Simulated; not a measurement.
# BeS: thermal expansion from first principles

BeS, cubic, space group F4̄3m (No. 216), a = 4.917 Å. Computed with RPBE phonons from the program in the quasi-harmonic approximation.

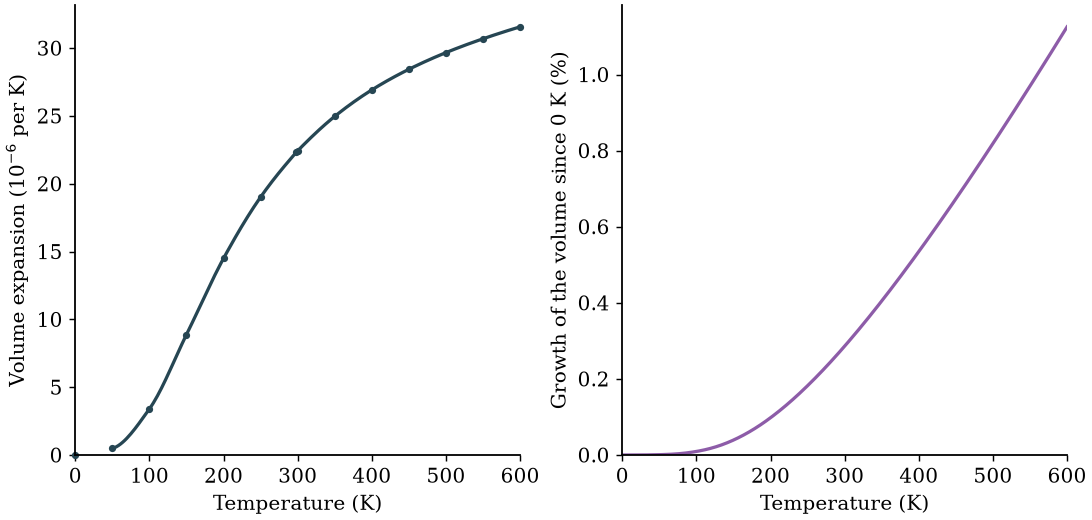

At 300 K the volume grows by 22.4 × 10⁻⁶ per kelvin, which is 7.5 × 10⁻⁶ for a length. From 0 to 600 K the volume grows by 1.13 % in all. The quasi-harmonic approximation behind this lets the phonons depend on the volume and on nothing else, which fails near melting.

Cost of the run (DFPT phonons and thermal expansion, RPBE, BeS, 2 atoms, k-mesh 8×8×8, cutoff 487.2 eV, q-mesh 4×4×4): 5.7 min of wall time on 2 threads of Arm Neoverse V1, shared host.
